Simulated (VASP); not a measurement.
# Counting the atoms in a cell of BaZn₂As₂

BaZn₂As₂ in the tetragonal space group I4/mmm, with a = 4.034 Å and c = 13.104 Å. This is the relaxed structure, by PBEsol with D3(BJ) dispersion in VASP.

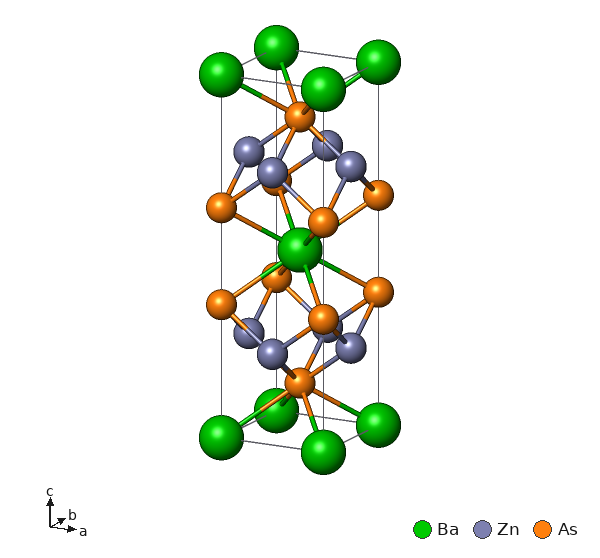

The picture shows more atoms than one cell owns: a corner is shared by eight cells, an edge by four and a face by two. That gives:

| element | place | drawn | share of each | atoms |
| --- | --- | --- | --- | --- |
| Ba | at a corner | 8 | 1/8 | 1 |
| Ba | inside | 1 | 1 | 1 |
| Zn | on a face | 8 | 1/2 | 4 |
| As | on an edge | 8 | 1/4 | 2 |
| As | inside | 2 | 1 | 2 |

So the cell holds 2 Ba, 4 Zn and 4 As, which is two formula units of BaZn₂As₂.

Its volume is 213.21 Å³ and the atoms in it weigh 835.86 u, so the density is 835.86 × 1.6605 / 213.21 = 6.51 g/cm³.

Measured cost: 4.8 min on 8 MPI ranks of Intel Xeon Platinum 8488C (Sapphire Rapids), shared host (VASP, cell relaxation, PBEsol+D3(BJ), BaZn2As2, 5 atoms, k-mesh 10×10×10, cutoff 450 eV).
